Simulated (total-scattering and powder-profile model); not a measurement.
# Peak widths in the powder pattern of NaFeF₃: size and strain

NaFeF₃ (space group Pnma, No. 62), a = 5.675 Å, b = 7.757 Å and c = 5.400 Å (computed by DFT). The lines were simulated for Cu Kα₁ and Kα₂ radiation with everything equal but the crystallites: large ones, ones of 30 nm and 5 nm, and ones with a microstrain of 0.2 %. The left panel shows the shape that the simulation gives one line, without its neighbours; the right one shows the widths of all lines. All widths are those of the Kα₁ line alone; the Kα₂ line beside it widens the peak that is measured.

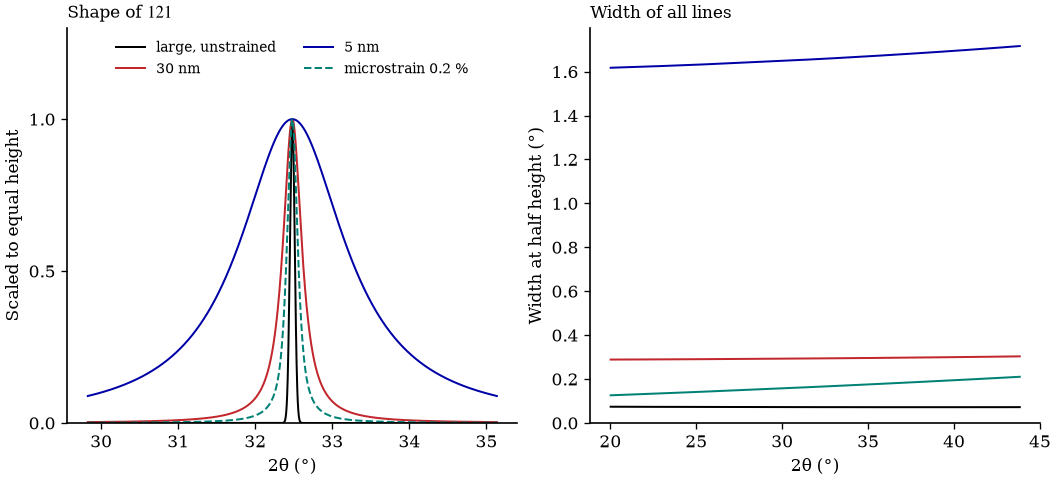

(121) at 32.5° is 0.072° wide for large, unstrained crystallites, which is the instrument's share, and 1.659° for crystallites of 5 nm. Scherrer's formula D = 0.9λ/(β cos θ), with the difference of 1.587° as β, gives 5.2 nm, close to the 5 nm put in. Microstrain, a spread of the lattice constants, broadens lines by 4ε tan θ and so acts most at high angles (0.126° to 0.210° wide over this range at 0.2 %), while the size broadens them by 1/cos θ, nearly evenly at low angles. That difference tells the two apart.
